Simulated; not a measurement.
# Effective band structure of LaTl₃

LaTl₃, cubic, space group Pm3̄m (No. 221), a = 4.799 Å. Its primitive cell is four times as large as that of a simpler lattice with one atom a cell, if the elements that take turns on its sites are counted as one. The map shows how much of each wave vector k of the small cell the states hold. For this picture levels are drawn 120 meV wide (full width at half height); bright means much weight. Taken from an LDA+U calculation by the program (a plane-wave cutoff of 420 eV and 8 × 8 × 8 k-points). Zero is the Fermi level. Labels are those of the small cell's zone, taken as ideal.

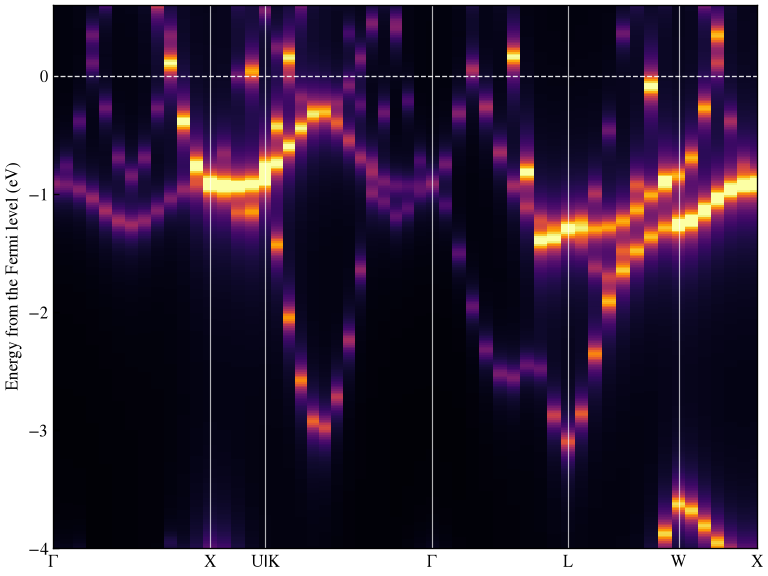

Between −4.0 eV and the Fermi level, 17 % of the weight lies in levels that hold at least 0.8 of a state (levels at one energy counted together), and 58 % in levels under half. So most of the filled weight in this range is shared among several levels. Deeper bands aren't counted, and may be mixed less or more.

**Why are some of the bands faint?** The true cell is four times as large, so four wave vectors of the small cell fold onto one, and the order mixes their states. A state's shares over them add up to one. A state that is faint here has its weight at the others.

Spin–orbit coupling is left out. It splits the 6p states of Tl by over 1 eV, so the real states there look different.

Cost of the run (SCF, states at listed k-points, bands and DOS, LDA+U, LaTl3, 4 atoms, k-mesh 8×8×8, cutoff 420 eV, dense mesh 10×10×10): 18 s of wall time on 2 threads of Arm Neoverse V1, shared host.
